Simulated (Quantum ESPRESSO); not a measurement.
**SiC (Moissanite 3C): zone-centre phonons**

Which modes does SiC (Moissanite 3C) have at the zone centre?

Program: Quantum ESPRESSO 7.5. Level of theory: DFT LDA, scalar-relativistic, plane waves, PseudoDojo norm-conserving pseudopotentials. Results are calculated unless marked as measured.

Experimental background.

“On melting of silicon carbide under pressure” (2012, arxiv:1210.3244) quotes from earlier work for SiC, 3C polytype (zincblende) (single crystals from silicon oxide and carbon black reaction at 2800 K, annealed in air): lattice constant a (a of cubic 3C-SiC starting crystals) 4.357 Å [Starting-material characterisation; no method, uncertainty or temperature given].

For SiC, 3C (beta, cubic zinc blende) (literature average; scatter up to 0.2), “Infrared properties of SiC particles” (1999, arxiv:astro-ph/9903031) quotes earlier work: ε∞ (high-frequency dielectric constant) 6.49 [average of published experimental values; polytype label garbled in the row, 3C inferred …].

“The effects of helium, strontium, and silver triple ions implanted into SiC” (2023, pmc:10585298) reports for SiC, zincblende 3C (polycrystalline, some 6H present), by Raman spectroscopy, 532 nm (un-implanted polycrystalline wafer, mainly 3C with some 6H): Raman mode (TO, upper component of the split transverse peak) about 794.3 cm⁻¹ [polycrystalline mixed 3C/6H wafer; TO peak is split, unlike ideal 3C].

For SiC, 3C (zinc blende) (high-purity CVD 3C-SiC wafer, 292 K), “Optical properties of silicon carbide for astrophysical applications I. New laboratory infrared reflectance spectra and optical constants” (2008, arxiv:0803.1210) gives, by FTIR reflectance, classical dispersion analysis: infrared mode (TO at Gamma) about 797.5 cm⁻¹ [TO position from reflectance band and dispersion fit; imperfect surface polish].

**1. The starting structure**

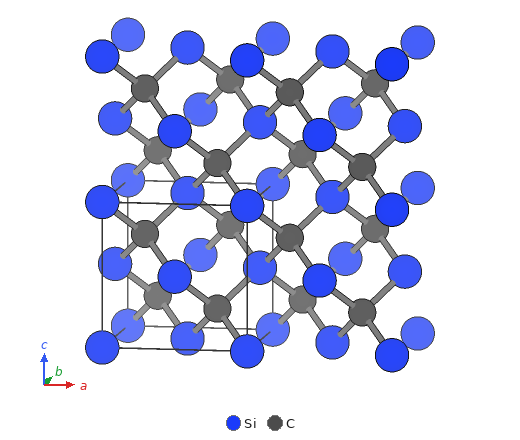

The starting structure, seen slightly off an axis (silicon blue, carbon dark grey). 2×1×2 cells are drawn. This picture shows the conventional cell, with its axes. Bonds to atoms that aren't drawn are left out. Some periodic images of atoms are drawn too.

**2. A first look**

Before anything dear is run, a loose run with smearing shows whether this is a metal and how far the cell is from rest.

probe.in reads:

```
 &control
    calculation='scf',
    prefix='x',
    outdir='./tmp',
    pseudo_dir='./pseudo',
    tprnfor=.true.,
    tstress=.true.,
    verbosity='high',
 /
 &system
    ibrav=0,
    nat=2,
    ntyp=2,
    ecutwfc=90.0,
    occupations='smearing',
    smearing='gaussian',
    degauss=0.01,
 /
 &electrons
    conv_thr=1.0d-07,
    mixing_beta=0.7,
    electron_maxstep=100,
 /
ATOMIC_SPECIES
 Si     28.0850  Si.upf
 C      12.0110  C.upf
CELL_PARAMETERS angstrom
    -2.179000000    0.000000000    2.179000000
     0.000000000    2.179000000    2.179000000
    -2.179000000    2.179000000    0.000000000
ATOMIC_POSITIONS crystal
 Si     0.000000000   0.000000000   0.000000000
 C      0.250000000   0.250000000   0.250000000
K_POINTS automatic
 8 8 8 0 0 0
```

Started as:

```sh
> OMP_NUM_THREADS=1 mpirun -n 4 pw.x -nk 4 -in probe.in > probe.out
```

The log of the run:

```text
[banners, grids, parts of the stress and lines that vanish by symmetry left out]
Program PWSCF v.7.5
     Message from routine setup:
     using ibrav=0 with symmetry is DISCOURAGED, use correct ibrav instead
[...]
kinetic-energy cutoff     =      90.0000  Ry
     charge density cutoff     =     360.0000  Ry
     scf convergence threshold =      1.0E-07
[...]
Exchange-correlation= SLA  PW   NOGX NOGC
                           (   1   4   0   0   0   0   0)
[...]
24 Sym. Ops. (no inversion) found
[...]
(     0          1          0      )
                  (     0          0          1      )
[...]
(  0.0000000  1.0000000  0.0000000 )
                  ( -0.0000000 -0.0000000  1.0000000 )
[...]
(     1          0         -1      )
                  (     0          0         -1      )
[...]
(  0.0000000  1.0000000  0.0000000 )
[...]
(    -1          0          1      )
                  (    -1          0          0      )
[...]
( -0.0000000 -0.0000000  1.0000000 )
                  (  0.0000000 -1.0000000 -0.0000000 )
[...]
number of k points=    29  Gaussian smearing, width (Ry)=  0.0100
[...]
End of self-consistent calculation
[...]
the Fermi energy is     9.9917 ev
!    total energy              =     -20.63322436 Ry
[...]
convergence has been achieved in   8 iterations
[...]
atom    1 type  1   force =     0.00000000    0.00000000   -0.00000000
     atom    2 type  2   force =    -0.00000000   -0.00000000    0.00000000
[...]
Total force =     0.000000     Total SCF correction =     0.000000
[...]
total   stress  (Ry/bohr**3)                   (kbar)     P=      -48.87
[...]
XML data file, charge density, pseudopotentials, collected wavefunctions

   JOB DONE.
```

It took 2.8 s on 4 MPI ranks of Arm Neoverse V1, shared host; 11 s of CPU time.

This step gave:

```yaml
volume_per_atom: 10.35 Å³
pressure: -4.887 GPa
gap_on_the_k_mesh: 1.328 eV
```

A gap of 1.3 eV opens on this mesh, so the crystal is taken as an insulator; the start stands at -4.9 GPa.

**3. Relaxing the cell and atoms**

The relaxation runs at a cutoff a fifth above that of the response, since stress converges more slowly with the basis than frequencies do. Forces and stress are brought to rest with tight thresholds.

relax.in reads:

```
 &control
    calculation='vc-relax',
    prefix='x',
    outdir='./tmp',
    pseudo_dir='./pseudo',
    tprnfor=.true.,
    tstress=.true.,
    forc_conv_thr=2.0d-05,
    etot_conv_thr=1.0d-07,
    nstep=40,
 /
 &system
    ibrav=0,
    nat=2,
    ntyp=2,
    ecutwfc=108,
    occupations='fixed',
    nbnd=6,
 /
 &electrons
    conv_thr=1.0d-11,
    mixing_beta=0.7,
    electron_maxstep=100,
 /
 &ions
 /
 &cell
    press_conv_thr=0.2,
 /
ATOMIC_SPECIES
 Si     28.0850  Si.upf
 C      12.0110  C.upf
CELL_PARAMETERS angstrom
    -2.179000000    0.000000000    2.179000000
     0.000000000    2.179000000    2.179000000
    -2.179000000    2.179000000    0.000000000
ATOMIC_POSITIONS crystal
 Si     0.000000000   0.000000000   0.000000000
 C      0.250000000   0.250000000   0.250000000
K_POINTS automatic
 10 10 10 0 0 0
```

Started as:

```sh
> OMP_NUM_THREADS=1 mpirun -n 4 pw.x -nk 4 -in relax.in > relax.out
```

The log of the run:

```text
[banners, grids, parts of the stress and lines that vanish by symmetry left out]
[banner, memory and clock lines left out]
Program PWSCF v.7.5

[...]
kinetic-energy cutoff     =     108.0000  Ry
     charge density cutoff     =     432.0000  Ry
     scf convergence threshold =      1.0E-11
[...]
energy convergence thresh.=      1.0E-07
     force convergence thresh. =      2.0E-05
     press convergence thresh. =      2.0E-01
     Exchange-correlation= SLA  PW   NOGX NOGC
                           (   1   4   0   0   0   0   0)
[...]
24 Sym. Ops. (no inversion) found
[...]
number of k points=    47
[...]
End of self-consistent calculation
[...]
highest occupied, lowest unoccupied level (ev):     9.2524   10.5812
!    total energy              =     -20.63331281 Ry
[...]
convergence has been achieved in  20 iterations
[...]
atom    1 type  1   force =     0.00000000    0.00000000    0.00000000
     atom    2 type  2   force =    -0.00000000   -0.00000000    0.00000000
     Total force =     0.000000     Total SCF correction =     0.000000
[...]
total   stress  (Ry/bohr**3)                   (kbar)     P=      -49.01
[...]
number of bfgs steps    =   0
[...]
CELL_PARAMETERS (angstrom)
[...]
ATOMIC_POSITIONS (crystal)
Si               0.0000000000        0.0000000000        0.0000000000
C                0.2500000000        0.2500000000        0.2500000000
[...]
New effective cutoffs (rho, wfc):  438.01  109.81
[...]
End of self-consistent calculation
[...]
highest occupied, lowest unoccupied level (ev):     9.5690   10.8774
!    total energy              =     -20.63383038 Ry
[...]
convergence has been achieved in  10 iterations
[...]
atom    1 type  1   force =     0.00000000    0.00000000    0.00000000
     atom    2 type  2   force =    -0.00000000   -0.00000000   -0.00000000
     Total force =     0.000000     Total SCF correction =     0.000000
[...]
total   stress  (Ry/bohr**3)                   (kbar)     P=        6.13
[...]
number of bfgs steps    =   1
[...]
CELL_PARAMETERS (angstrom)
[...]
ATOMIC_POSITIONS (crystal)
Si               0.0000000000        0.0000000000       -0.0000000000
C                0.2500000000        0.2500000000        0.2500000000
[...]
New effective cutoffs (rho, wfc):  437.21  109.61
[...]
End of self-consistent calculation
[...]
highest occupied, lowest unoccupied level (ev):     9.5339   10.8446
!    total energy              =     -20.63383795 Ry
[...]
convergence has been achieved in  10 iterations
[...]
atom    1 type  1   force =    -0.00000000    0.00000000   -0.00000000
     atom    2 type  2   force =     0.00000000   -0.00000000    0.00000000
     Total force =     0.000000     Total SCF correction =     0.000000
[...]
total   stress  (Ry/bohr**3)                   (kbar)     P=       -0.20
[...]
number of bfgs steps    =   2
[...]
small trust_radius: resetting bfgs history
[...]
CELL_PARAMETERS (angstrom)
[...]
ATOMIC_POSITIONS (crystal)
Si               0.0000000000        0.0000000000       -0.0000000000
C                0.2500000000        0.2500000000        0.2500000000
[...]
New effective cutoffs (rho, wfc):  437.23  109.62
[...]
End of self-consistent calculation
[...]
highest occupied, lowest unoccupied level (ev):     9.5352   10.8458
!    total energy              =     -20.63383795 Ry
[...]
convergence has been achieved in   7 iterations
[...]
atom    1 type  1   force =    -0.00000000   -0.00000000    0.00000000
     atom    2 type  2   force =    -0.00000000   -0.00000000    0.00000000
     Total force =     0.000000     Total SCF correction =     0.000000
[...]
total   stress  (Ry/bohr**3)                   (kbar)     P=        0.03
[...]
bfgs converged in   4 scf cycles and   3 bfgs steps
[...]
End of BFGS Geometry Optimization
     Final enthalpy           =     -20.6338379547 Ry
     File ./tmp/x.bfgs deleted, as requested
[...]
CELL_PARAMETERS (angstrom)
[...]
ATOMIC_POSITIONS (crystal)
Si               0.0000000000        0.0000000000       -0.0000000000
C                0.2500000000        0.2500000000        0.2500000000
[...]
Final scf calculation at the relaxed structure.
[...]
kinetic-energy cutoff     =     108.0000  Ry
     charge density cutoff     =     432.0000  Ry
     scf convergence threshold =      1.0E-13
[...]
press convergence thresh. =      2.0E-01
     Exchange-correlation= SLA  PW   NOGX NOGC
                           (   1   4   0   0   0   0   0)
[...]
24 Sym. Ops. (no inversion) found
[...]
number of k points=    47
[...]
c_bands:  2 eigenvalues not converged
     c_bands:  1 eigenvalues not converged
     c_bands:  1 eigenvalues not converged
[...]
c_bands:  1 eigenvalues not converged
[...]
End of self-consistent calculation
[...]
highest occupied, lowest unoccupied level (ev):     9.5352   10.8458
!    total energy              =     -20.63383593 Ry
[...]
convergence has been achieved in  16 iterations
[...]
atom    1 type  1   force =    -0.00000000   -0.00000000    0.00000000
     atom    2 type  2   force =     0.00000000    0.00000000   -0.00000000
     Total force =     0.000000     Total SCF correction =     0.000000
[...]
total   stress  (Ry/bohr**3)                   (kbar)     P=        0.04
[...]
XML data file, charge density, pseudopotentials, collected wavefunctions
```

Run time: 24 s. Hardware: 4 MPI ranks; 95 s of CPU time.

The steps of the relaxation:

```
step  energy less that of the first step (eV)  largest force (eV/Å)  pressure (GPa)  volume (Å³)
   1                                   0.0000                0.0000           -4.90        20.69
   2                                  -0.0070                0.0000            0.61        20.18
   3                                  -0.0071                0.0000           -0.02        20.23
   4                                  -0.0071                0.0000            0.00        20.23
   5                                  -0.0071                0.0000            0.00        20.23
```

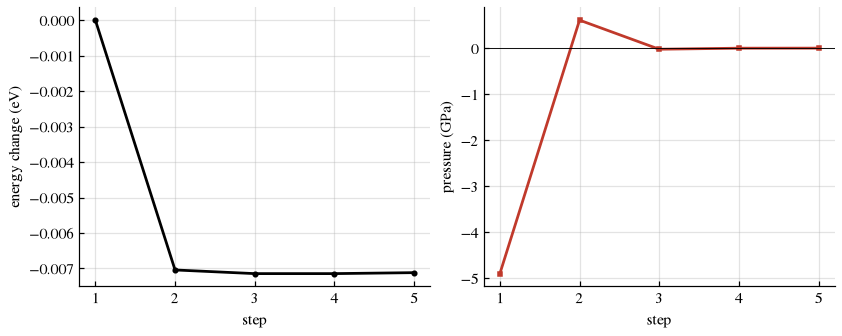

Energy and pressure along the relaxation.

```
conventional cell, symmetrised  before  after  change
                         a (Å)   4.358  4.326  -0.7 %
                         b (Å)   4.358  4.326  -0.7 %
                         c (Å)   4.358  4.326  -0.7 %
              volume (Å³/atom)   10.35  10.12  -2.2 %
```

The relaxed structure:

```
CELL_PARAMETERS angstrom
-2.16277 0.00000 2.16277
0.00000 2.16277 2.16277
-2.16277 2.16277 0.00000
ATOMIC_POSITIONS crystal
Si 0.00000 0.00000 0.00000
C 0.25000 0.25000 0.25000
```

The last row of the table of steps is pw.x's closing run on a basis chosen anew for the final cell, so its energy can jump.

This step gave:

| Item | Value |
| --- | --- |
| volume per atom | 10.12 Å³ |
| pressure | 0.004 GPa |
| gap on the k-mesh | 1.311 eV |

The volume changes by -2.2 % from the cell with which this run began.

**4. Self-consistent run for the response**

Perturbation theory inherits every error of the wavefunctions, so the threshold is set near the limit of the arithmetic. With a gap, occupations are fixed, which also allows the response to an electric field.

scf.in reads:

```
 &control
    calculation='scf',
    prefix='x',
    outdir='./tmp',
    pseudo_dir='./pseudo',
    tprnfor=.true.,
    tstress=.true.,
 /
 &system
    ibrav=0,
    nat=2,
    ntyp=2,
    ecutwfc=90.0,
    occupations='fixed',
    nbnd=6,
 /
 &electrons
    conv_thr=1.0d-12,
    mixing_beta=0.7,
    electron_maxstep=100,
 /
ATOMIC_SPECIES
 Si     28.0850  Si.upf
 C      12.0110  C.upf
CELL_PARAMETERS angstrom
    -2.162766515    0.000000000    2.162766515
     0.000000000    2.162766515    2.162766515
    -2.162766515    2.162766515    0.000000000
ATOMIC_POSITIONS crystal
 Si     0.000000000   0.000000000   0.000000000
 C      0.250000000   0.250000000   0.250000000
K_POINTS automatic
 12 12 12 0 0 0
```

Started as:

```sh
> OMP_NUM_THREADS=1 mpirun -n 4 pw.x -nk 4 -in scf.in > scf.out
```

The log of the run:

```text
[banners, grids, parts of the stress and lines that vanish by symmetry left out]
[banner, memory and clock lines left out]
Program PWSCF v.7.5

[...]
kinetic-energy cutoff     =      90.0000  Ry
     charge density cutoff     =     360.0000  Ry
     scf convergence threshold =      1.0E-12
[...]
Exchange-correlation= SLA  PW   NOGX NOGC
                           (   1   4   0   0   0   0   0)
[...]
24 Sym. Ops. (no inversion) found
[...]
number of k points=    72
[...]
c_bands:  1 eigenvalues not converged
[...]
End of self-consistent calculation
[...]
highest occupied, lowest unoccupied level (ev):     9.5350   10.8458
!    total energy              =     -20.63383628 Ry
[...]
convergence has been achieved in  21 iterations
[...]
atom    1 type  1   force =    -0.00000000    0.00000000   -0.00000000
     atom    2 type  2   force =     0.00000000   -0.00000000    0.00000000
     Total force =     0.000000     Total SCF correction =     0.000000
[...]
total   stress  (Ry/bohr**3)                   (kbar)     P=        0.06
[...]
XML data file, charge density, pseudopotentials, collected wavefunctions
```

It took 9 s on 4 MPI ranks; 35 s of CPU time.

Read from the output:

* pressure: 0.006000 GPa

The cell stands at 0.0060 GPa, close enough for phonons.

(Continued in part 2 of 2.)

[Host names and launcher messages were left out of these logs when they were recorded.]

[Logs are printed without paths, hosts, clocks, repeated set-up lines and the standing remarks that a program may print on its own settings, such as how far it seeks lower states.]

[Hosts, paths, dates, database ids (printed as entryN), source tags and the programs' standing remarks are cut or masked in the printed files.]
